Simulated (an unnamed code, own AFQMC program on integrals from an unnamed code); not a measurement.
# WSi (singlet): quantum Monte Carlo beside coupled cluster, def2-SVP

How near does AFQMC come to the top of the ladder for WSi (singlet)?

Method: def2-SVP, frozen cores; program: unnamed code, Gaussian basis, and an in-house AFQMC program on its integrals; all values are calculated.

Plan: CCSD(T) on RHF; CCSDT(Q) on RHF; PBE (unrestricted); CCSDTQ on RHF; CCSD(T) on RHF; r2SCAN (unrestricted); CCSD(T) on RHF; PBE0 (unrestricted); B3LYP (unrestricted); PBE (unrestricted); wB97M-V (unrestricted); B2PLYP (unrestricted); r2SCAN (unrestricted); PBE0 (unrestricted); B3LYP (unrestricted); wB97M-V (unrestricted); B2PLYP (unrestricted); Phaseless AFQMC, CISD trial on RHF; Phaseless AFQMC, single-determinant trial on RHF; Free-projection AFQMC, CISD trial on RHF; Free-projection AFQMC, single-determinant trial on RHF; Phaseless AFQMC, CISD trial on RHF; UHF; CCSD(T) on UHF; CCSDT(Q) on UHF; CCSDTQ on UHF; Phaseless AFQMC, CISD trial on UHF; Phaseless AFQMC, single-determinant trial on UHF; Free-projection AFQMC, single-determinant trial on UHF; Phaseless AFQMC, CISD trial on UHF.

2 further runs of the same task are left out: 2 that didn't finish.

**1. The system**

The geometry is a PBE0/def2-TZVP stationary point (not a proven minimum). No spin-orbit coupling is included. Elements past krypton take def2 core potentials.

2 atoms, charge 0, spin multiplicity 1.

Atoms are counted from 1 here; the program's logs count them from 0.

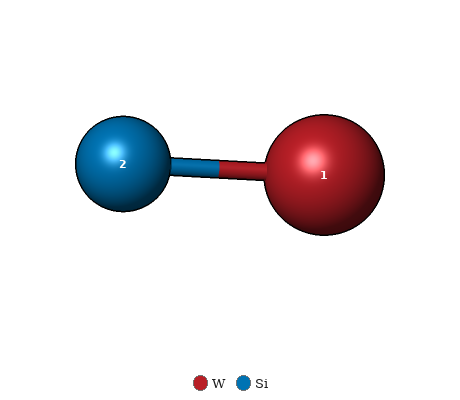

The structure; tungsten red, silicon blue; atoms are numbered from 1 in the order of the file.

**2. CCSD(T) on RHF**

File in.yaml:

```yaml
crystal:
  periodic: [false, false, false]
  atoms:
    - {symbol: W, position_ang: [0.000000, 0.000000, 0.000000]}
    - {symbol: Si, position_ang: [0.000000, 0.000000, 2.160414]}
basis:
  gaussian: {orbitals: def2-SVP}
magnetization: {spin_polarized: false}
correlation: {method: ccsd_t, electrons: outside_noble_gas, hamiltonian_folder: ham}
```

The run is started by

```console
$ dft run in.yaml --threads 1 --pin off --events-out ev --progress --plain --max-ram 24576MiB --backend cuda --devices 0, --max-vram 18GiB
```

Standard output, shortened:

```text
Functional definition: HF
  name "HF"
  cite "Fock, Z. Phys. 61, 126 (1930) doi:10.1007/BF01340294"
  parent pbe
[...]
483 factors; integrals over basis functions are off by at most 7.1e-4 eV
[...]
mean field -9659.55942256 eV, -354.9822612944 hartree, gradient 6.7e-6 eV, S^2 0.000000; 15 other end points of the search recorded, 0 dependent functions left out; unrestricted orbitals would lower it
determinant -9659.55942256 eV, -354.9822612944 hartree, with singles and doubles -9666.96049233 eV, -355.2542455921 hartree
determinant -9659.11086372 eV, -354.9657770611 hartree, with singles and doubles -9666.26632527 eV, -355.2287354231 hartree
determinant -9658.20631908 eV, -354.9325356590 hartree, with singles and doubles -9664.59019028 eV, -355.1671385982 hartree
determinant -9658.10895855 eV, -354.9289577253 hartree, with singles and doubles -9664.57256401 eV, -355.1664908449 hartree
unrestricted determinant -9661.17286524 eV, -355.0415542193 hartree, S^2 2.3546
9 core orbitals not correlated: weight in the atoms' cores, before any rotation towards them, 0.998 or more for the frozen orbitals, at most 0.001 for the correlated occupied ones
reference -9659.55942256 eV, -354.9822612944 hartree; 5, 5 occupied and 36, 36 virtual orbitals, 483 factors
second order -7.43536936 eV of doubles, -0.00000000 eV of singles
cycle   1  -7.40772853 eV  change   -6.7e-3 eV  update   9.6e-3
[...]
cycle  10  -7.43898287 eV  change    4.4e-6 eV  update   8.5e-6
perturbative correction -0.73001058 eV, -0.0268273938 hartree
Total energy: -9667.72841601 eV, -355.2824662665 hartree
```

It took 6.5 s on 1 × NVIDIA H100 80GB HBM3 with 1 thread of AMD EPYC 7R13 (Zen 3), shared host.

From the report: correlation -8.1690 eV; T1 0.037; largest double amplitude 0.15.

This run also writes the integrals to the folder ham.

**3. CCSDT(Q) on RHF**

Edit in.yaml of step 2 so:

```diff
@@ -8,2 +8,2 @@
 magnetization: {spin_polarized: false}
-correlation: {method: ccsd_t, electrons: outside_noble_gas, hamiltonian_folder: ham}
+correlation: {method: ccsdt_q, electrons: outside_noble_gas}
```

Launched as before.

Standard output, shortened:

```text
Functional definition: HF
  name "HF"
  cite "Fock, Z. Phys. 61, 126 (1930) doi:10.1007/BF01340294"
  parent pbe
[...]
827 factors; integrals over basis functions are off by at most 1.9e-7 eV
[...]
mean field -9659.55944867 eV, -354.9822622541 hartree, gradient 6.5e-6 eV, S^2 0.000000; 15 other end points of the search recorded, 0 dependent functions left out; unrestricted orbitals would lower it
[...]
reference -9659.55944867 eV, -354.9822622541 hartree; 5, 5 occupied and 36, 36 virtual orbitals, 827 factors
second order -7.43539276 eV of doubles, -0.00000000 eV of singles
cycle   1  -6.60441579 eV  change    8.3e-1 eV  update   2.0e-1
[...]
cycle  29  -8.22736014 eV  change    5.6e-7 eV  update   5.3e-7
perturbative correction -0.17460689 eV, -0.0064166849 hartree
Total energy: -9667.96141571 eV, -355.2910288476 hartree
```

Run time: 9 s. Hardware: 1 × NVIDIA H100 80GB HBM3 with 1 thread of AMD EPYC 7R13 (Zen 3), shared host.

From the report: correlation -8.4020 eV; T1 0.040; largest double amplitude 0.26.

**4. PBE (unrestricted)**

File in.yaml:

```yaml
crystal:
  periodic: [false, false, false]
  atoms:
    - {symbol: W, position_ang: [0.000000, 0.000000, 0.000000]}
    - {symbol: Si, position_ang: [0.000000, 0.000000, 2.160414]}
basis:
  gaussian: {orbitals: def2-SVP}
magnetization: {spin_polarized: true, initial_magnetization: 0}
hamiltonian: {xc: {name: PBE}}
output: {orbitals: {seedname: orbitals}}
```

The run is started by

```console
$ dft run in.yaml --threads 1 --pin off --events-out ev --progress --plain --max-ram 8192MiB --backend cpu
```

Standard output, shortened:

```text
Functional definition: PBE
  name "PBE"
  cite "Perdew, Burke & Ernzerhof, Phys. Rev. Lett. 77, 3865 (1996) doi:10.1103/PhysRevLett.77.3865"
  parent pbe
[...]
503 factors; their error is unknown
[...]
mean field -9692.36713723 eV, -356.1879225709 hartree, gradient 8.3e-6 eV, S^2 1.052456; 17 other end points of the search recorded, 0 dependent functions left out
reference -9692.36716646 eV, -356.1879236448 hartree; 14, 14 occupied and 36, 36 virtual orbitals, 503 factors
Total energy: -9692.36716646 eV, -356.1879236448 hartree
```

Run time: 33 s. Hardware: 1 thread of AMD EPYC 7R13 (Zen 3), shared host.

From the report: ⟨S²⟩ of the determinant 1.052 (pure singlet: 0.00). The determinant is far from a pure spin state, so its energy mixes those of several spin states (harmless only where they are near-degenerate, as at dissociation).

**5. CCSDTQ on RHF**

File in.yaml:

```yaml
crystal:
  periodic: [false, false, false]
  atoms:
    - {symbol: W, position_ang: [0.000000, 0.000000, 0.000000]}
    - {symbol: Si, position_ang: [0.000000, 0.000000, 2.160414]}
basis:
  gaussian: {orbitals: def2-SVP}
magnetization: {spin_polarized: false}
correlation: {method: ccsdtq, electrons: outside_noble_gas}
```

The run is started by

```console
$ dft run in.yaml --threads 1 --pin off --events-out ev --progress --plain --max-ram 24576MiB --backend cuda --devices 0, --max-vram 18GiB
```

Standard output, shortened:

```text
Functional definition: HF
  name "HF"
  cite "Fock, Z. Phys. 61, 126 (1930) doi:10.1007/BF01340294"
  parent pbe
[...]
827 factors; integrals over basis functions are off by at most 1.9e-7 eV
[...]
mean field -9659.55944867 eV, -354.9822622541 hartree, gradient 6.5e-6 eV, S^2 0.000000; 15 other end points of the search recorded, 0 dependent functions left out; unrestricted orbitals would lower it
[...]
9 core orbitals not correlated: weight in the atoms' cores, before any rotation towards them, 0.998 or more for the frozen orbitals, at most 0.001 for the correlated occupied ones
reference -9659.55944867 eV, -354.9822622541 hartree; 5, 5 occupied and 36, 36 virtual orbitals, 827 factors
second order -7.43539276 eV of doubles, -0.00000000 eV of singles
cycle   1  -6.60441579 eV  change    8.3e-1 eV  update   2.1e-1
[...]
cycle  34  -8.35538862 eV  change    6.1e-7 eV  update   9.5e-7
Total energy: -9667.91483729 eV, -355.2893171222 hartree
```

It took 27 s on 1 × NVIDIA H100 80GB HBM3 with 1 thread of AMD EPYC 7R13 (Zen 3), shared host.

From the report: correlation -8.3554 eV; T1 0.041; largest double amplitude 0.28.

**6. CCSD(T) on RHF**

Edit in.yaml of step 5 so:

```diff
@@ -6,4 +6,4 @@
 basis:
-  gaussian: {orbitals: def2-SVP}
+  gaussian: {orbitals: def2-TZVPP}
 magnetization: {spin_polarized: false}
-correlation: {method: ccsdtq, electrons: outside_noble_gas}
+correlation: {method: ccsd_t, electrons: outside_noble_gas}
```

The command is unchanged.

Standard output, shortened:

```text
Functional definition: HF
  name "HF"
  cite "Fock, Z. Phys. 61, 126 (1930) doi:10.1007/BF01340294"
  parent pbe
[...]
620 factors; integrals over basis functions are off by at most 9.3e-4 eV
[...]
mean field -9662.62835314 eV, -355.0950424133 hartree, gradient 4.8e-6 eV, S^2 0.000000; 16 other end points of the search recorded, 0 dependent functions left out; unrestricted orbitals would lower it
[...]
second order -8.96047628 eV of doubles, -0.00000000 eV of singles
cycle   1  -8.56990712 eV  change   -2.7e-1 eV  update   3.4e-2
[...]
cycle  13  -8.64038399 eV  change   -1.0e-5 eV  update   1.0e-5
perturbative correction -0.95119902 eV, -0.0349559194 hartree
WARN: the results are in doubt because among natural orbitals full CI differs from the method by -0.092 eV
Total energy: -9672.21993616 eV, -355.4475265877 hartree
In doubt: among natural orbitals full CI differs from the method by -0.092 eV
```

Wall time 43 s (1 × NVIDIA H100 80GB HBM3 with 1 thread of AMD EPYC 7R13 (Zen 3), shared host).

From the report: correlation -9.5916 eV; T1 0.036; largest double amplitude 0.11. Mind the lines of doubt at the end of the log.

**7. r2SCAN (unrestricted)**

File in.yaml:

```yaml
crystal:
  periodic: [false, false, false]
  atoms:
    - {symbol: W, position_ang: [0.000000, 0.000000, 0.000000]}
    - {symbol: Si, position_ang: [0.000000, 0.000000, 2.160414]}
basis:
  gaussian: {orbitals: def2-SVP}
magnetization: {spin_polarized: true, initial_magnetization: 0}
hamiltonian: {xc: {name: r2SCAN}}
```

The run is started by

```console
$ dft run in.yaml --threads 1 --pin off --events-out ev --progress --plain --max-ram 8192MiB --backend cpu
```

Standard output, shortened:

```text
Functional definition: r2SCAN
  name "r2SCAN"
  cite "Furness, Kaplan, Ning, Perdew & Sun, J. Phys. Chem. Lett. 11, 8208 (2020) doi:10.1021/acs.jpclett.0c02405"
  cite "Furness, Kaplan, Ning, Perdew & Sun, J. Phys. Chem. Lett. 11, 9248 (2020) doi:10.1021/acs.jpclett.0c03077"
  parent r2scan
[...]
503 factors; their error is unknown
[...]
mean field -9695.25229845 eV, -356.2939502900 hartree, gradient 3.5e-6 eV, S^2 1.271887; 19 other end points of the search recorded, 0 dependent functions left out
reference -9695.25231486 eV, -356.2939508930 hartree; 14, 14 occupied and 36, 36 virtual orbitals, 503 factors
Total energy: -9695.25231486 eV, -356.2939508930 hartree
```

It took 68 s on 1 thread of AMD EPYC 7R13 (Zen 3), shared host.

From the report: ⟨S²⟩ of the determinant 1.272 (pure singlet: 0.00). The determinant is far from a pure spin state, so its energy mixes those of several spin states (harmless only where they are near-degenerate, as at dissociation).

**8. CCSD(T) on RHF**

File in.yaml:

```yaml
crystal:
  periodic: [false, false, false]
  atoms:
    - {symbol: W, position_ang: [0.000000, 0.000000, 0.000000]}
    - {symbol: Si, position_ang: [0.000000, 0.000000, 2.160414]}
basis:
  gaussian: {orbitals: "def2-QZVPP.json"}
magnetization: {spin_polarized: false}
correlation: {method: ccsd_t, electrons: outside_noble_gas}
```

The run is started by

```console
$ dft run in.yaml --threads 1 --pin off --events-out ev --progress --plain --max-ram 24576MiB --backend cuda --devices 0, --max-vram 18GiB
```

Standard output, shortened:

```text
Functional definition: HF
  name "HF"
  cite "Fock, Z. Phys. 61, 126 (1930) doi:10.1007/BF01340294"
  parent pbe
[...]
914 factors; integrals over basis functions are off by at most 1.2e-3 eV
[...]
mean field -9662.89791565 eV, -355.1049486526 hartree, gradient 2.1e-6 eV, S^2 0.000000; 14 other end points of the search recorded, 0 dependent functions left out; unrestricted orbitals would lower it
[...]
second order -9.40878606 eV of doubles, -0.00000000 eV of singles
cycle   1  -8.85702926 eV  change   -3.3e-1 eV  update   3.7e-2
[...]
cycle  13  -8.94368684 eV  change   -7.3e-6 eV  update   1.0e-5
perturbative correction -1.01018955 eV, -0.0371237812 hartree
WARN: the results are in doubt because among natural orbitals full CI differs from the method by -0.093 eV
Total energy: -9672.85179203 eV, -355.4707468628 hartree
In doubt: among natural orbitals full CI differs from the method by -0.093 eV
```

Wall time 30 s (1 × NVIDIA H100 80GB HBM3 with 1 thread of AMD EPYC 7R13 (Zen 3), shared host).

From the report: correlation -9.9539 eV; T1 0.035; largest double amplitude 0.11. The program marks this result as in doubt; its last lines say why.

**9. PBE0 (unrestricted)**

File in.yaml:

```yaml
crystal:
  periodic: [false, false, false]
  atoms:
    - {symbol: W, position_ang: [0.000000, 0.000000, 0.000000]}
    - {symbol: Si, position_ang: [0.000000, 0.000000, 2.160414]}
basis:
  gaussian: {orbitals: def2-SVP}
magnetization: {spin_polarized: true, initial_magnetization: 0}
hamiltonian: {xc: {name: PBE0}}
output: {orbitals: {seedname: orbitals}}
```

The run is started by

```console
$ dft run in.yaml --threads 1 --pin off --events-out ev --progress --plain --max-ram 8192MiB --backend cpu
```

Standard output, shortened:

```text
Functional definition: PBE0
  name "PBE0"
  cite "Adamo & Barone, J. Chem. Phys. 110, 6158 (1999) doi:10.1063/1.478522"
  cite "Perdew, Burke & Ernzerhof, Phys. Rev. Lett. 77, 3865 (1996) doi:10.1103/PhysRevLett.77.3865"
  parent pbe
[...]
483 factors; integrals over basis functions are off by at most 7.1e-4 eV
[...]
mean field -9691.37239586 eV, -356.1513664996 hartree, gradient 2.9e-6 eV, S^2 1.000139; 11 other end points of the search recorded, 0 dependent functions left out
reference -9691.37241785 eV, -356.1513673080 hartree; 14, 14 occupied and 36, 36 virtual orbitals, 483 factors
Total energy: -9691.37241785 eV, -356.1513673080 hartree
```

Run time: 15 s. Hardware: 1 thread of AMD EPYC 7R13 (Zen 3), shared host.

From the report: ⟨S²⟩ of the determinant 1.000 (pure singlet: 0.00). The determinant is far from a pure spin state, so its energy mixes those of several spin states (harmless only where they are near-degenerate, as at dissociation).

**10. B3LYP (unrestricted)**

Edit in.yaml of step 9 so:

```diff
@@ -8,3 +8,2 @@
 magnetization: {spin_polarized: true, initial_magnetization: 0}
-hamiltonian: {xc: {name: PBE0}}
-output: {orbitals: {seedname: orbitals}}
+hamiltonian: {xc: {name: B3LYP}}
```

Launched as before.

Standard output, shortened:

```text
Functional definition: B3LYP
  name "B3LYP"
  cite "Stephens, Devlin, Chabalowski & Frisch, J. Phys. Chem. 98, 11623 (1994) doi:10.1021/j100096a001"
  cite "Becke, Phys. Rev. A 38, 3098 (1988) doi:10.1103/PhysRevA.38.3098"
  cite "Lee, Yang & Parr, Phys. Rev. B 37, 785 (1988) doi:10.1103/PhysRevB.37.785"
  cite "Vosko, Wilk & Nusair, Can. J. Phys. 58, 1200 (1980) doi:10.1139/p80-159"
[...]
483 factors; integrals over basis functions are off by at most 7.1e-4 eV
[...]
mean field -9696.27370621 eV, -356.3314863330 hartree, gradient 3.4e-6 eV, S^2 0.967245; 11 other end points of the search recorded, 0 dependent functions left out
reference -9696.27388201 eV, -356.3314927933 hartree; 14, 14 occupied and 36, 36 virtual orbitals, 483 factors
Total energy: -9696.27388201 eV, -356.3314927933 hartree
```

It took 12 s on 1 thread of AMD EPYC 7R13 (Zen 3), shared host.

From the report: ⟨S²⟩ of the determinant 0.967 (pure singlet: 0.00). The determinant is far from a pure spin state, so its energy mixes those of several spin states (harmless only where they are near-degenerate, as at dissociation).

**11. PBE (unrestricted)**

Edit in.yaml of step 10 so:

```diff
@@ -6,4 +6,5 @@
 basis:
-  gaussian: {orbitals: def2-SVP}
+  gaussian: {orbitals: def2-TZVP}
 magnetization: {spin_polarized: true, initial_magnetization: 0}
-hamiltonian: {xc: {name: B3LYP}}
+hamiltonian: {xc: {name: PBE}}
+output: {orbitals: {seedname: orbitals}}
```

Same command.

Standard output, shortened:

```text
Functional definition: PBE
  name "PBE"
  cite "Perdew, Burke & Ernzerhof, Phys. Rev. Lett. 77, 3865 (1996) doi:10.1103/PhysRevLett.77.3865"
  parent pbe
[...]
576 factors; their error is unknown
[...]
mean field -9695.30670788 eV, -356.2959497997 hartree, gradient 3.6e-6 eV, S^2 1.055481; 19 other end points of the search recorded, 0 dependent functions left out
reference -9695.30673616 eV, -356.2959508389 hartree; 14, 14 occupied and 63, 63 virtual orbitals, 576 factors
Total energy: -9695.30673616 eV, -356.2959508389 hartree
```

It took 30 s on 1 thread of AMD EPYC 7R13 (Zen 3), shared host.

From the report: ⟨S²⟩ of the determinant 1.055 (pure singlet: 0.00). The determinant is far from a pure spin state, so its energy mixes those of several spin states (harmless only where they are near-degenerate, as at dissociation).

**12. wB97M-V (unrestricted)**

Edit in.yaml of step 11 so:

```diff
@@ -6,5 +6,5 @@
 basis:
-  gaussian: {orbitals: def2-TZVP}
+  gaussian: {orbitals: def2-SVP}
 magnetization: {spin_polarized: true, initial_magnetization: 0}
-hamiltonian: {xc: {name: PBE}}
+hamiltonian: {xc: {name: wB97M-V}}
 output: {orbitals: {seedname: orbitals}}
```

Same command.

Standard output, shortened:

```text
Functional definition: wB97M-V
  name "wB97M-V"
  cite "Mardirossian & Head-Gordon, J. Chem. Phys. 144, 214110 (2016) doi:10.1063/1.4952647"
  cite "Becke, J. Chem. Phys. 107, 8554 (1997) doi:10.1063/1.475007"
  cite "Vydrov & Van Voorhis, J. Chem. Phys. 133, 244103 (2010) doi:10.1063/1.3521275"
  # Of w^i u^j: cxij and so on, Table III.
[...]
  gx(w, u) = 1 - cx + cx01*u + cx10*w
[...]
483 factors; integrals over basis functions are off by at most 7.1e-4 eV
148 factors; integrals over basis functions are off by at most 7.1e-4 eV
[...]
mean field -9691.74349122 eV, -356.1650040025 hartree, gradient 2.4e-6 eV, S^2 0.924448; 8 other end points of the search recorded, 0 dependent functions left out
reference -9691.74352483 eV, -356.1650052378 hartree; 14, 14 occupied and 36, 36 virtual orbitals, 483 factors
Total energy: -9691.74352483 eV, -356.1650052378 hartree
```

It took 28 s on 1 thread of AMD EPYC 7R13 (Zen 3), shared host.

From the report: ⟨S²⟩ of the determinant 0.924 (pure singlet: 0.00). The determinant is far from a pure spin state, so its energy mixes those of several spin states (harmless only where they are near-degenerate, as at dissociation).

**13. B2PLYP (unrestricted)**

Edit in.yaml of step 12 so:

```diff
@@ -8,3 +8,3 @@
 magnetization: {spin_polarized: true, initial_magnetization: 0}
-hamiltonian: {xc: {name: wB97M-V}}
-output: {orbitals: {seedname: orbitals}}
+hamiltonian: {xc: {name: B2PLYP}}
+correlation: {electrons: outside_noble_gas}
```

Same command.

Standard output, shortened:

```text
Functional definition: B2PLYP
  name "B2PLYP"
  cite "Grimme, J. Chem. Phys. 124, 034108 (2006) doi:10.1063/1.2148954"
  cite "Becke, Phys. Rev. A 38, 3098 (1988) doi:10.1103/PhysRevA.38.3098"
  cite "Lee, Yang & Parr, Phys. Rev. B 37, 785 (1988) doi:10.1103/PhysRevB.37.785"
[...]
483 factors; integrals over basis functions are off by at most 7.1e-4 eV
[...]
mean field -9683.70353694 eV, -355.8695411327 hartree, gradient 4.1e-9 eV, S^2 0.983114; 11 other end points of the search recorded, 0 dependent functions left out
9 core orbitals not correlated: weight in the atoms' cores, before any rotation towards them, 0.999 or more for the frozen orbitals, at most 0.001 for the correlated occupied ones
reference -9683.70364728 eV, -355.8695451874 hartree; 5, 5 occupied and 36, 36 virtual orbitals, 483 factors
second order -9.57675511 eV of doubles, -0.00000000 eV of singles
Total energy: -9686.28937116 eV, -355.9645687873 hartree
```

It took 23 s on 1 thread of AMD EPYC 7R13 (Zen 3), shared host.

From the report: ⟨S²⟩ of the determinant 0.983 (pure singlet: 0.00). The determinant is far from a pure spin state, so its energy mixes those of several spin states (harmless only where they are near-degenerate, as at dissociation).

**14. r2SCAN (unrestricted)**

File in.yaml:

```yaml
crystal:
  periodic: [false, false, false]
  atoms:
    - {symbol: W, position_ang: [0.000000, 0.000000, 0.000000]}
    - {symbol: Si, position_ang: [0.000000, 0.000000, 2.160414]}
basis:
  gaussian: {orbitals: def2-TZVP}
magnetization: {spin_polarized: true, initial_magnetization: 0}
hamiltonian: {xc: {name: r2SCAN}}
```

Same command.

Standard output, shortened:

```text
Functional definition: r2SCAN
  name "r2SCAN"
  cite "Furness, Kaplan, Ning, Perdew & Sun, J. Phys. Chem. Lett. 11, 8208 (2020) doi:10.1021/acs.jpclett.0c02405"
  cite "Furness, Kaplan, Ning, Perdew & Sun, J. Phys. Chem. Lett. 11, 9248 (2020) doi:10.1021/acs.jpclett.0c03077"
  parent r2scan
[...]
576 factors; their error is unknown
[...]
mean field -9698.16830677 eV, -356.4011116193 hartree, gradient 2.8e-6 eV, S^2 1.280189; 18 other end points of the search recorded, 0 dependent functions left out
reference -9698.16832069 eV, -356.4011121308 hartree; 14, 14 occupied and 63, 63 virtual orbitals, 576 factors
Total energy: -9698.16832069 eV, -356.4011121308 hartree
```

Wall time 99 s (1 thread of AMD EPYC 7R13 (Zen 3), shared host).

From the report: ⟨S²⟩ of the determinant 1.280 (pure singlet: 0.00). The determinant is far from a pure spin state, so its energy mixes those of several spin states (harmless only where they are near-degenerate, as at dissociation).

(Part 1 of 3 ends here.)
